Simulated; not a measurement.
# SO2 (SMILES O=S=O) at CAM-B3LYP/def2-TZVPP

Aim: the vertical ionisation energy of SO2 at CAM-B3LYP/def2-TZVPP, from 2 runs. 

The results are computed with an electronic-structure code.

41 further runs of the same task are left out: 1 that didn't finish, 40 set aside as unsound or not needed.

**Measured values to compare with.**

NIST CCCBDB quotes, for the gas: vertical ionisation energy 12.5 eV.

The results are compared with them further down.

## (1) The molecule

The species is SO2 (3 atoms), meant as a singlet with charge 0. As SMILES, `O=S=O`. The coordinates come from a PBE0-D4/def2-TZVP relaxation.

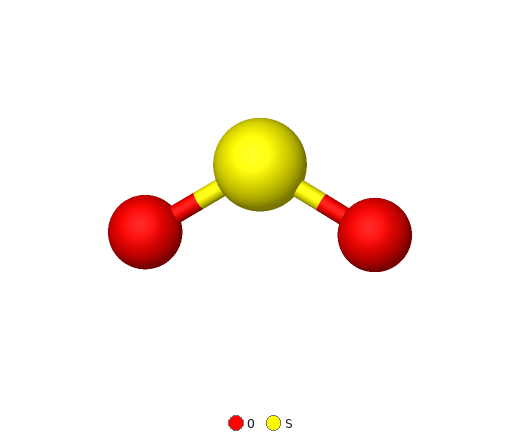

The structure, seen from a chosen angle (oxygen red, sulfur yellow).

## (2) The energy at CAM-B3LYP/def2-TZVPP

File run.yaml:

```yaml
crystal:
  periodic: [false, false, false]
  atoms:
    - {symbol: O, position_ang: [-0.974420, 0.645900, -0.459510]}
    - {symbol: S, position_ang: [0.269520, 0.357380, 0.186790]}
    - {symbol: O, position_ang: [0.704900, -1.003280, 0.272720]}
basis:
  gaussian: {orbitals: def2-TZVPP}
hamiltonian: {xc: {name: CAM-B3LYP}}
accuracy: high
output: {orbitals: {seedname: orbitals}}
```

Run with:

```sh
dft run run.yaml --threads 1 --pin off --max-ram 3480MiB --events-out events.jsonl --progress --plain --runs-dir runs
```

Standard output:

```text
Warning: RAYON_NUM_THREADS=1 ignored (pool sized by the plan → 1); use --threads N
Functional definition: CAM-B3LYP
  name "CAM-B3LYP"
  parameter alpha = 0.19
  parameter beta = 0.46
  parameter omega = 0.33/bohr
  parameter ac = 0.81
  exchange = (1 - alpha - beta)*b88_x + beta*b88_x_sr(omega) + alpha*exact_x + beta*exact_x_lr(omega)
  correlation = (1 - ac)*vwn5_c + ac*lyp_c
1620 factors; integrals over basis functions are off by at most 3.2e-9 eV
257 factors; integrals over basis functions are off by at most 1.6e-9 eV
mean field evaluation 1: about -14923.3036 eV, gradient 6.6e1 eV
mean field evaluation 2: about -14912.6587 eV, gradient 1.0e2 eV
mean field evaluation 4: about -14930.1334 eV, gradient 9.2e-1 eV
mean field evaluation 8: about -14930.1370 eV, gradient 1.3e-2 eV
mean field evaluation 16: about -14930.1370 eV, gradient 4.4e-6 eV
mean field -14930.13703759 eV, -548.6724161212 hartree, gradient 3.4e-8 eV, S^2 0.000000; 0 other end points of the search recorded, 0 dependent functions left out
reference -14930.13705106 eV, -548.6724166163 hartree; 16, 16 occupied and 88, 88 virtual orbitals, 1620 factors
Total energy: -14930.13705106 eV, -548.6724166163 hartree
```

Wall time 4.8 s (1 thread of Arm Neoverse V1, shared host); peak memory 0.27 GiB.

## (3) The doublet cation

File job.yaml:

```yaml
crystal:
  periodic: [false, false, false]
  atoms:
    - {symbol: O, position_ang: [-0.974420, 0.645900, -0.459510]}
    - {symbol: S, position_ang: [0.269520, 0.357380, 0.186790]}
    - {symbol: O, position_ang: [0.704900, -1.003280, 0.272720]}
basis:
  gaussian:
    orbitals: def2-TZVPP
total_charge: 1
magnetization:
  spin_polarized: true
  initial_magnetization: 1
hamiltonian:
  xc: {name: CAM-B3LYP}
accuracy: high
output: {orbitals: {seedname: orbitals}}
```

Run with:

```sh
dft run job.yaml --threads 1 --pin off --max-ram 3480MiB --events-out events.jsonl --progress --plain --runs-dir runs
```

Standard output, cut to the lines that bear on the results:

```text
Warning: RAYON_NUM_THREADS=1 ignored (pool sized by the plan → 1); use --threads N
[... 2 set-up lines as earlier in the session ...]
[...]
1620 factors; integrals over basis functions are off by at most 3.2e-9 eV
257 factors; integrals over basis functions are off by at most 1.6e-9 eV
[...]
mean field -14917.57278021 eV, -548.2106881787 hartree, gradient 5.1e-9 eV, S^2 0.762767; 2 other end points of the search recorded, 0 dependent functions left out
reference -14917.57279284 eV, -548.2106886430 hartree; 16, 15 occupied and 88, 89 virtual orbitals, 1620 factors
Total energy: -14917.57279284 eV, -548.2106886430 hartree
```

Run time: 13 s. Hardware: 1 thread of Arm Neoverse V1, shared host; peak memory 0.37 GiB.

## (4) Outcome

At CAM-B3LYP/def2-TZVPP:

| quantity | value |
| --- | --- |
| singlet SO2: total energy | -548.67242 Eh |
| singlet SO2: HOMO energy | -11.03 eV |
| singlet SO2: LUMO energy | -2.16 eV |
| singlet SO2: HOMO–LUMO gap | 8.86 eV |
| doublet cation: total energy | -548.21069 Eh |
| doublet cation: HOMO energy (highest over α and β) | -20.08 eV |
| doublet cation: LUMO energy (lowest over α and β) | -14.12 eV |
| doublet cation: ⟨S²⟩ | 0.763 |
| vertical ionisation energy (to the doublet cation) | 12.564 eV |

The vertical ionisation energy comes to 12.56 eV (1212 kJ/mol). −ε(HOMO) before ionisation, 11.03 eV, is 1.54 eV below this ionisation energy. The measured vertical value is 12.50 eV (NIST CCCBDB): this level is 0.06 eV (0.5 %) too high.
